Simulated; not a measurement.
## Run report: CH6AlSi (charge +1), single-point calculation

The run: single-point calculation of CH6AlSi, charge +1. Method and program: RKS wB97M-V/def2-TZVPP.

The geometry comes from this level: PBE0-D4/def2-TZVP.

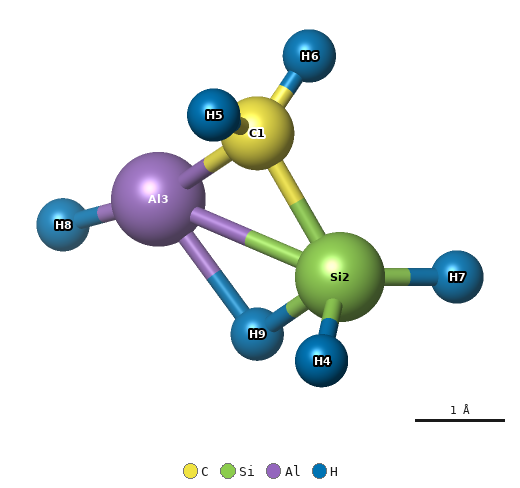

**Figure 1.** The input geometry (ball-and-stick view, seen at a tilt; atoms are numbered from 1 in the order of the input). Sticks mark near contacts.

Input
```yaml
crystal:
  periodic: [false, false, false]
  atoms:
    - {symbol: C, position_ang: [-0.075649, 0.677012, 0.112335]}
    - {symbol: Si, position_ang: [0.476102, -0.783461, -0.922253]}
    - {symbol: Al, position_ang: [-0.295653, -0.583529, 1.535522]}
    - {symbol: H, position_ang: [1.915913, -0.901571, -1.214974]}
    - {symbol: H, position_ang: [0.692104, 1.437867, 0.270417]}
    - {symbol: H, position_ang: [-0.990312, 1.161949, -0.236113]}
    - {symbol: H, position_ang: [-0.470576, -1.296164, -1.929060]}
    - {symbol: H, position_ang: [-0.578057, -1.317798, 2.876934]}
    - {symbol: H, position_ang: [0.297426, -1.860007, 0.269021]}
basis:
  gaussian: {orbitals: def2-TZVPP}
total_charge: 1
hamiltonian: {xc: {name: wB97M-V}}
```

Machine: 2 threads of Arm Neoverse V1, 23 GiB of memory available, shared host.

Run as:
```bash
dft run in.yaml --threads 2 --pin off --events-out ev --progress --plain --max-ram 4352MiB
```

Output
```
Functional definition: wB97M-V
  name "wB97M-V"
  cite "Mardirossian & Head-Gordon, J. Chem. Phys. 144, 214110 (2016) doi:10.1063/1.4952647"
  cite "Becke, J. Chem. Phys. 107, 8554 (1997) doi:10.1063/1.475007"
  cite "Vydrov & Van Voorhis, J. Chem. Phys. 133, 244103 (2010) doi:10.1063/1.3521275"
  # Of w^i u^j: cxij and so on, Table III.
  parameter omega = 0.3/bohr
  parameter cx = 0.15
  parameter cx01 = 1.007
  parameter cx10 = 0.259
  parameter css00 = 0.443
  parameter css04 = -1.437
  parameter css10 = -4.535
  parameter css20 = -3.390
  parameter css43 = 4.278
  parameter cos00 = 1.000
  parameter cos10 = 1.358
  parameter cos20 = 2.924
  parameter cos21 = -8.812
  parameter cos60 = -1.390
  parameter cos61 = 9.142
  parameter b = 6.0
  parameter c = 0.01
  gx(w, u) = 1 - cx + cx01*u + cx10*w
  gss(w, u) = css00 + css04*u^4 + css10*w + css20*w^2 + css43*w^4*u^3
  gos(w, u) = cos00 + cos10*w + (cos20 + cos21*u)*w^2 + (cos60 + cos61*u)*w^6
  exchange = spin_sum(e_x_unif_sr(omega)*gx(b97_w, b97_u_x)) + cx*exact_x_sr(omega) + exact_x_lr(omega)
  correlation = spin_sum(e_c_pw_mod_same_spin*gss(b97_w, b97_u_same))
      + integral(e_c_pw_mod_opposite_spin*gos(b97_w_opposite, b97_u_opposite)) + vv10(b, c)
1097 factors; their error is unknown
280 factors; integrals over basis functions are off by at most 1.6e-5 eV
mean field evaluation 1: about -15591.5352 eV, gradient 6.3e1 eV
mean field evaluation 2: about -15592.6084 eV, gradient 5.4e1 eV
mean field evaluation 4: about -15600.4457 eV, gradient 5.9e-1 eV
mean field evaluation 8: about -15600.4588 eV, gradient 2.7e-1 eV
mean field evaluation 16: about -15600.4589 eV, gradient 9.6e-6 eV
mean field -15600.45886473 eV, -573.3062889079 hartree, gradient 9.6e-6 eV, S^2 0.000000; 0 other end points of the search recorded, 0 dependent functions left out
reference -15600.45892020 eV, -573.3062909467 hartree; 19, 19 occupied and 180, 180 virtual orbitals, 1097 factors
Total energy: -15600.45892020 eV, -573.3062909467 hartree
```

Results in brief

- outcome: converged
- total energy: −15600.4589 eV
- SCF solution under orbital rotations: stable
- wall time: 9 s (CPU time 18 s)
- peak memory: 0.43 GiB
